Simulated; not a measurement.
## Electronic structure of P in real space

```xyz
8
Lattice="3.3389 0.0000 0.0000 0.0000 11.0739 0.0000 0.0000 0.0000 4.6034" Properties=species:S:1:pos:R:3 pbc="T T T"
P     0.0000    1.0615    2.7106
P     1.6694    6.5985    2.7106
P     0.0000   10.0124    1.8928
P     1.6694    4.4754    1.8928
P     0.0000    4.4754    0.4089
P     1.6694   10.0124    0.4089
P     0.0000    6.5985    4.1946
P     1.6694    1.0615    4.1946
```

Space group Cmce; a structure from a database of computed crystals, not necessarily the ambient phase; computed pressure about −2 GPa in this cell.

The calculation used an electronic-structure code, Kohn-Sham DFT of a periodic cell, r2SCAN, built-in PAW.

The density is the valence pseudo-density of a PAW calculation; it isn't the true density close to the nuclei.

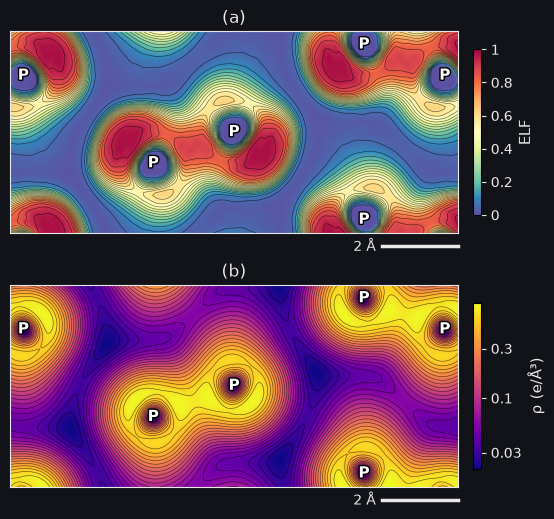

Figure 1. (a) ELF; (b) valence electron density on the (100) plane of the conventional cell.

### Describe what can be read from this map.

Atoms in the plane: P. P–P (2.28 Å): the density is about 0.72 e/Å³ at the midpoint; the ELF peaks at about 0.90 between the atoms, as expected for a covalent bond. Between the atoms the lowest density in this plane is 0.02 e/Å³. The ELF also peaks beside P, away from the bonds: lone-pair regions.

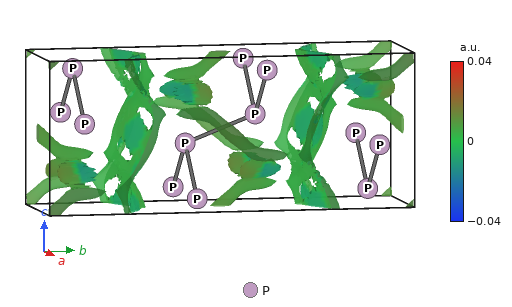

Figure 2. Non-covalent interaction (NCI) plot: the surface where the reduced density gradient is 0.4, for densities under 0.05 a.u., coloured by sign(λ₂)ρ; seen slightly off an axis.

### Identify the weak interactions.

- Between P on one side and P on the other: a weak contact, attractive (blue-green) on one side and crowded (olive to red) on the other (×8)
- Between P on one side and P on the other: a weak contact (green) (×4)
- Sheets between layers or molecules: a weak contact (green) (×2)

### Metal or insulator at this level of theory?

It is gapped, with a Kohn–Sham gap of 0.31 eV on the k-point mesh, an upper bound to the gap of this method.

Run time: the r2SCAN single point behind this (4 atoms in its input) took 26 s on 2 threads of AMD EPYC (Zen 3), with a peak memory of 0.75 GiB. The command was `dft run input.yaml --threads 2 --pin off --max-ram 5120MiB --backend cpu --events-out ev --progress --plain --runs-dir out`. The host was shared, so the time is rough. The program was a development build.
